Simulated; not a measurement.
**Single-point calculation, with input and output: MoS$_{2}$**

MoS$_{2}$ (slab, 6 atoms in the cell), computed with DFT PBE+D3(BJ), scalar-relativistic, plane waves, PAW, PAW set soft_1, no spin polarisation.

The structure derives from an entry of the Crystallography Open Database. Figures and captions count atoms from 1; the log counts them from 0 in places.

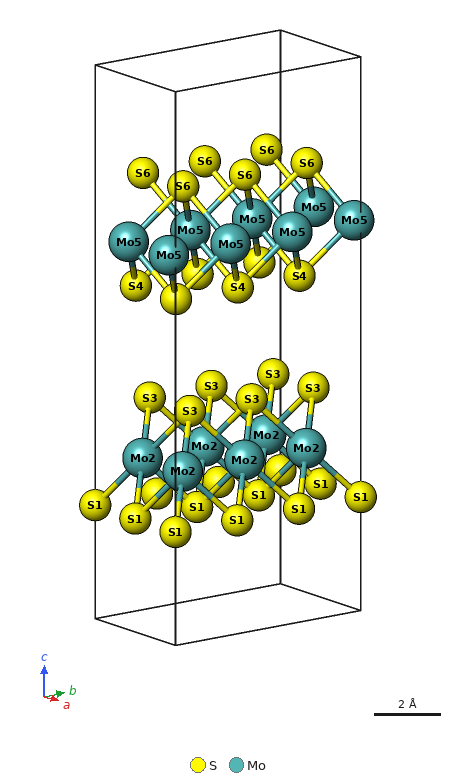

*The structure as given in the input (ball-and-stick view of the 2 × 3 repeat of the cell, with the vacuum cut short, seen slightly off an axis; atoms are numbered from 1 in the order of the input).*

## The input
```yaml
crystal:
  lattice:
    - [3.134659264, 0.0, 0.0]
    - [-1.567329632, 2.7146945548, 0.0]
    - [0.0, 0.0, 23.937576675]
  atoms:
    - { symbol: S, position: [0.0, 0.0, 0.187988954] }
    - { symbol: Mo, position: [0.6666666667, 0.3333333333, 0.2552219154] }
    - { symbol: S, position: [0.3333333333, 0.6666666667, 0.3224548768] }
    - { symbol: S, position: [0.5, 1.3333333333, 0.4745170529] }
    - { symbol: Mo, position: [-0.1666666667, 1.0, 0.5417500143] }
    - { symbol: S, position: [0.1666666667, 0.6666666667, 0.6089829757] }
basis:
  ecutwfc: 420
kpoints:
  mp_grid: { grid: [12, 12, 1] }
hamiltonian:
  xc: pbe
  pseudopotentials: { kind: paw, paw: { folder: soft_1 } }
  dispersion: d3bj
scf:
  occupations: { method: gaussian, width: 0.1 }
output:
  forces: true
  eigenvalues: true
efield:
  axis: 3
  dipole_correction: true
  ramp_width: 0.04
```

Launch command:
```bash
dft run input.yaml --threads 1 --pin off --max-ram 3072MiB --backend cpu --events-out ev --progress --plain --runs-dir out
```

## Log
```
Engine: dft, x86_64-unknown-linux-gnu
Pseudopotentials: kind: paw
Pseudopotential: S, paw, valence charge 6, recommended cutoff 420 eV (normal), [file]
Pseudopotential: Mo, paw, valence charge 14, recommended cutoff 420 eV (normal), [file]
Functional definition: PBE
  parameter kappa = 0.804
  parameter beta = 0.06672455060314922
  exchange = pbe_x(kappa = kappa, mu = beta*pi^2/3)
  correlation = pbe_c(beta = beta)
Crystal: 6 atoms, lattice volume = 203.700 Å³
Basis set: ecut = 420 eV, 3957 PW (Γ), exchange–correlation on 48×48×324 points (8 copies of the dense FFT grid, shifted against one another)
Bands: 32, of which v1, the nominal top of the filled ones, is band 26 counted from 1 (25 counted from 0)
Symmetry: 1 space group operations
Space group: P1 (ITA 1), of the structure as read, at distance tolerance 5.9e-5 Å
k-points: 74 of 144 (time reversal used)
Non-local potential: S, projectors of the file, l = 0: 2, l = 1: 2, l = 2: 1
Non-local potential: Mo, projectors of the file, l = 0: 3, l = 1: 2, l = 2: 2, l = 3: 1
PAW form: soft (Blöchl's): semilocal exchange-correlation on the pseudo side does not see the compensation charge
PAW one-centre angular grid: S, 110 points (default); XC on 64 Gauss nodes
PAW one-centre angular grid: Mo, 590 points (default); XC on 64 Gauss nodes
Initial density: superposition of atomic densities (neutral atoms: chi_scale 0, normalization atom)
Initial wavefunctions: pseudopotential atomic-orbital guess
Functional: x = pbe(κ = 0.804, μ = 0.2195149727645171), c = pbe(β = 0.06672455060314922)
SCF iter   1: F=—  HF=-13529.201153 eV  |F-HF|=—  |Δ(HF+E_count)|=         —  Δρ=6.59e-2  dr2=1.51e1  ethr=3.10e-3  p=-0.000 e·Å  D=-4.99e-7 V/Å  ΔV_dip=0.00 eV  dr2_dipole=2.07e-5  V_vac-E_F(+/−)=5.44/5.44 eV  ⟨swp⟩=9.9  Hψ=14398  notcnv=0
efield: sawtooth ramp at fractional position 0.8785 (placed from the atoms, in the widest stretch of the axis that holds none; the zero of the levels goes with the place), width 0.0400; the density the first Hamiltonian is built on has a dipole p = -0.000 e·Å; the dipole correction subtracts the counter field D = -4.99e-7 V/Å, which shifts the + side's vacuum level by +0.00 eV against the − side's; the planar-averaged density in the ramp window peaks in size at 9.1e-7 e/Å³
preconditioner: auto → LDOS  [metal: Δε(μ)=0.016 eV  Ē_g=8.285 eV  σ=0.100 eV  W_gap=0.09  n_scr=16 (ndim 8)  ℏωp=15.6 eV  f_vac=0.436  D(μ)=3.89/eV (n_scr^D=14)  β→1.0]
SCF iter   2: F=—  HF=-13526.722743 eV  |F-HF|=—  |Δ(HF+E_count)|=    2.48e0  Δρ=3.48e-2  dr2=2.37e0  ethr=3.10e-3  p=0.000 e·Å  D=3.24e-4 V/Å  ΔV_dip=-0.01 eV  dr2_dipole=3.03e-4  V_vac-E_F(+/−)=4.65/4.66 eV  ⟨swp⟩=3.8  Hψ=7009  notcnv=0  defer=86
SCF iter   3: F=—  HF=-13526.207023 eV  |F-HF|=—  |Δ(HF+E_count)|=   5.16e-1  Δρ=9.67e-3  dr2=2.48e-1  ethr=3.10e-3  p=-0.000 e·Å  D=-2.93e-4 V/Å  ΔV_dip=0.01 eV  dr2_dipole=4.44e-4  V_vac-E_F(+/−)=5.27/5.26 eV  ⟨swp⟩=3.2  Hψ=5734  notcnv=0  defer=77
SCF iter   4: F=—  HF=-13526.130755 eV  |F-HF|=—  |Δ(HF+E_count)|=   7.63e-2  Δρ=1.81e-3  dr2=7.60e-3  ethr=4.77e-4  p=-0.000 e·Å  D=-1.40e-4 V/Å  ΔV_dip=0.00 eV  dr2_dipole=6.12e-5  V_vac-E_F(+/−)=5.12/5.12 eV  ⟨swp⟩=2.8  Hψ=5185  notcnv=0  defer=77
SCF iter   5: F=—  HF=-13526.130815 eV  |F-HF|=—  |Δ(HF+E_count)|=   5.99e-5  Δρ=3.15e-4  dr2=2.32e-4  ethr=1.46e-5  p=0.000 e·Å  D=1.50e-4 V/Å  ΔV_dip=-0.00 eV  dr2_dipole=4.67e-6  V_vac-E_F(+/−)=5.10/5.10 eV  ⟨swp⟩=2.1  Hψ=3965  notcnv=0  defer=76
SCF iter   6: F=—  HF=-13526.130877 eV  |F-HF|=—  |Δ(HF+E_count)|=   6.25e-5  Δρ=7.26e-5  dr2=7.41e-6  ethr=4.47e-7  p=0.000 e·Å  D=2.96e-5 V/Å  ΔV_dip=-0.00 eV  dr2_dipole=5.18e-8  V_vac-E_F(+/−)=5.09/5.09 eV  ⟨swp⟩=2.8  Hψ=4952  notcnv=0  defer=76
SCF iter   7: F=—  HF=-13526.130867 eV  |F-HF|=—  |Δ(HF+E_count)|=   1.04e-5  Δρ=1.69e-5  dr2=6.83e-7  ethr=1.43e-8  p=0.000 e·Å  D=7.34e-5 V/Å  ΔV_dip=-0.00 eV  dr2_dipole=4.73e-9  V_vac-E_F(+/−)=5.09/5.10 eV  ⟨swp⟩=2.9  Hψ=4766  notcnv=0  defer=76
SCF iter   8: F=-13526.130867 eV  HF=-13526.130867 eV  |F-HF|=2.95e-8  |Δ(HF+E_count)|=   1.90e-7  Δρ=5.75e-6  dr2=9.89e-8  ethr=1.92e-10  p=0.000 e·Å  D=4.92e-5 V/Å  ΔV_dip=-0.00 eV  dr2_dipole=1.77e-11  V_vac-E_F(+/−)=5.09/5.10 eV  ⟨swp⟩=12.3  Hψ=13984  notcnv=0
SCF 1 converged in 8 iterations: F = -13526.130867 eV  dr2 = 9.89e-8
  greatest PAW one-centre occupation: 0.999 electrons in one spin orbital (limit 2), on the Mo atom at site 1 (counted from 0), in its partial waves of l = 0
SCF converged after 8 iterations
Free energy (F): -13526.130867 eV
Harris-Foulkes:  -13526.130867 eV  (|F-HF|=2.95e-8)
Internal energy: -13526.113168 eV  (E = F + TS)
E sigma→0 (E₀):  -13526.122018 eV
Entropy (-TS):   -0.017699 eV (-2.950 meV/atom)
Fermi energy:    3.424055 eV
Dipole field:    D = 0.000044 V/Å  (p = 0.000049 e·Å, saw-weighted, corrected)
Work function:   Φ+ = 5.0942 eV   Φ− = 5.0952 eV
Levels:          The Fermi level and band energies are counted from a zero that moves with the ramp; work functions are not
--- Per-component energies (eV) ---
  E_band       = -709.444695
  E_kinetic    = 1267.337404
  E_local      = -30251.673362  (includes V_loc(G=0)·N_el)
  E_nonlocal   = 434.320452
  E_hartree    = 14483.875449
  E_xc         = -707.805587
  E_vxc        = -770.000389  (∫ρ·V_xc dr)
  E_paw        = -8857.320070  (= ΣΔE_a)
  E_vpaw       = -357.176941  (= ΣTr[D̂ρ^β])
  E_aug_tail   = 0.000091  (compensation charges beyond the density's cutoff)
  E_efield     = 0.000000  (sawtooth field / dipole correction)
  E_vefield    = 0.000000  (∫n·V_field dr)
  E_ewald      = 10107.284556
  E_disp       = -2.132102  (pairwise vdW)
  E_smearing   = -0.017699  (= −TS)
  E_closure    = -0.000000  (closes the sum)
  Σ components = -13526.130867   (vs F -13526.130867, Δ=0.00e0)
--- Forces (eV/Å), atoms counted from 1 ---
  atom   1  S     -0.00121049    -0.00042295     0.01842076
  atom   2  Mo     0.00014091     0.00216172     0.03965130
  atom   3  S     -0.00629644     0.00266653     0.07889034
  atom   4  S      0.00344353    -0.00320065    -0.08071407
  atom   5  Mo     0.00555586    -0.00105392    -0.03804584
  atom   6  S     -0.00163516    -0.00015036    -0.01848343
  max |Σ_I F_I| component: 2.81e-4 eV/Å
--- Band table (eV; the first three rows and the last of 74) ---
  k-point 0: bands = ["-58.3374", "-58.3367", "-32.4157", "-32.4156", "-32.2690", "-32.2684", "-32.2678", "-32.2673", "-11.5588", "-11.5177", "-10.4544", "-10.3894", "-3.1707", "-2.9543", "-0.2676", "-0.2667", "-0.2655", "-0.2648", "0.0327", "0.5832", "2.1406", "2.5233", "2.5862", "2.5865", "2.5875", "2.5876", "3.3848", "3.3930", "3.3958", "3.4039", "6.6515", "6.6662"]
  k-point 1: bands = ["-58.3344", "-58.3337", "-32.4100", "-32.4098", "-32.2979", "-32.2968", "-32.2753", "-32.2741", "-11.4451", "-11.4041", "-10.4115", "-10.3488", "-3.0238", "-2.8072", "-0.8584", "-0.7264", "-0.2019", "-0.2004", "0.5180", "0.9099", "1.8771", "1.9344", "2.2121", "2.2148", "2.2552", "2.5096", "3.5203", "3.5921", "3.7358", "3.7416", "6.2988", "6.3216"]
  k-point 2: bands = ["-58.3261", "-58.3254", "-32.3946", "-32.3944", "-32.3767", "-32.3756", "-32.2934", "-32.2922", "-11.1204", "-11.0799", "-10.2890", "-10.2328", "-2.6222", "-2.4084", "-1.4939", "-1.3560", "-0.0789", "-0.0766", "0.4478", "0.5032", "1.0619", "1.3228", "1.7524", "1.7565", "2.1612", "2.3520", "3.6555", "3.8165", "4.1271", "4.1352", "5.7808", "5.9192"]
  k-point 73: bands = ["-58.2921", "-58.2914", "-32.6917", "-32.6905", "-32.3667", "-32.3656", "-32.3294", "-32.3292", "-9.8885", "-9.8860", "-9.1088", "-9.1054", "-3.6296", "-3.6288", "-1.9367", "-1.9352", "-1.5244", "-1.5156", "-0.5239", "-0.5162", "0.5757", "0.5980", "1.1760", "1.1920", "1.9444", "1.9702", "4.7278", "4.7292", "5.3188", "5.3195", "6.7967", "6.8565"]
```

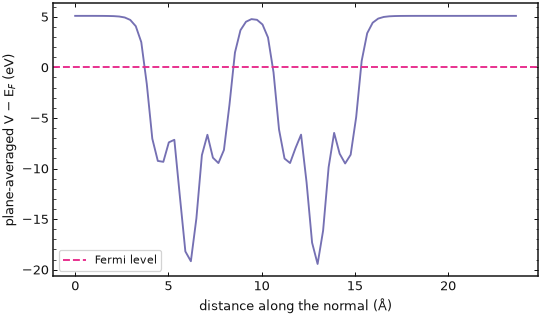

*Plane average of the electrostatic potential energy of an electron across the cell, from the Fermi level.*

The vacuum level lies 5.09 eV above the Fermi level.

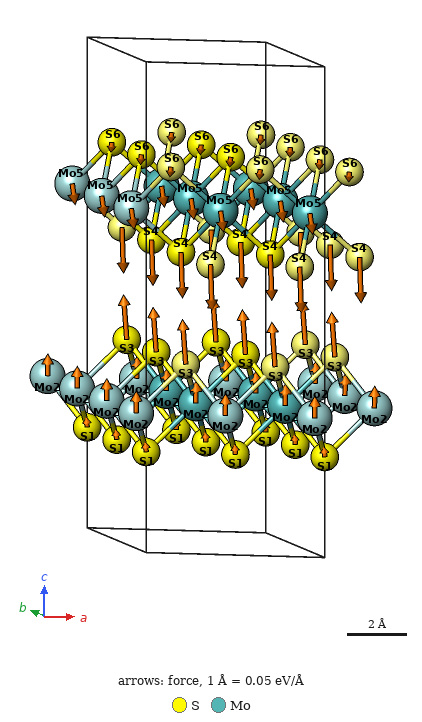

*Forces on the atoms as orange arrows (ball-and-stick view of the 2 × 2 repeat of the cell, with the vacuum cut short, seen slightly off an axis; neighbours outside the cell are drawn fainter; atoms are numbered from 1 in the order of the input).*

The largest act on S3, S4 (0.08 eV/Å); Mo2, Mo5 (0.04 eV/Å). The geometry is not a stationary point of this energy.

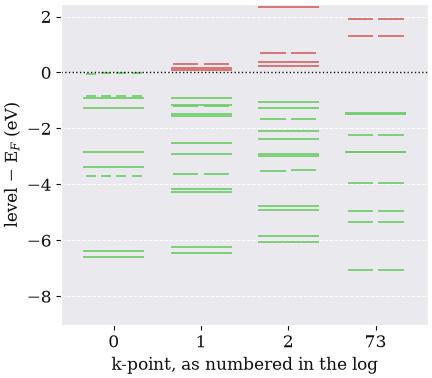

*Kohn–Sham levels near the Fermi level (dotted) at the few k-points that the log prints; levels within 0.02 eV of each other stand side by side.*

The system is metallic on the full mesh.

## Key numbers

| quantity | value |
| --- | --- |
| outcome | converged |
| electrons treated | 52 |
| free energy | −13526.1309 eV |
| work function, top face | 5.09 eV |
| work function, bottom face | 5.10 eV |
| Fermi energy | 3.424 eV |
| gap on the k-point mesh | none (metallic) |
| work function (upper face) | 5.09 eV |
| largest force (length of the vector) | 0.081 eV/Å |
| hardware | 1 thread of AMD EPYC 7571, 32 GiB of memory available, shared host |
| wall time | 84 s |
| peak memory | 0.65 GiB |
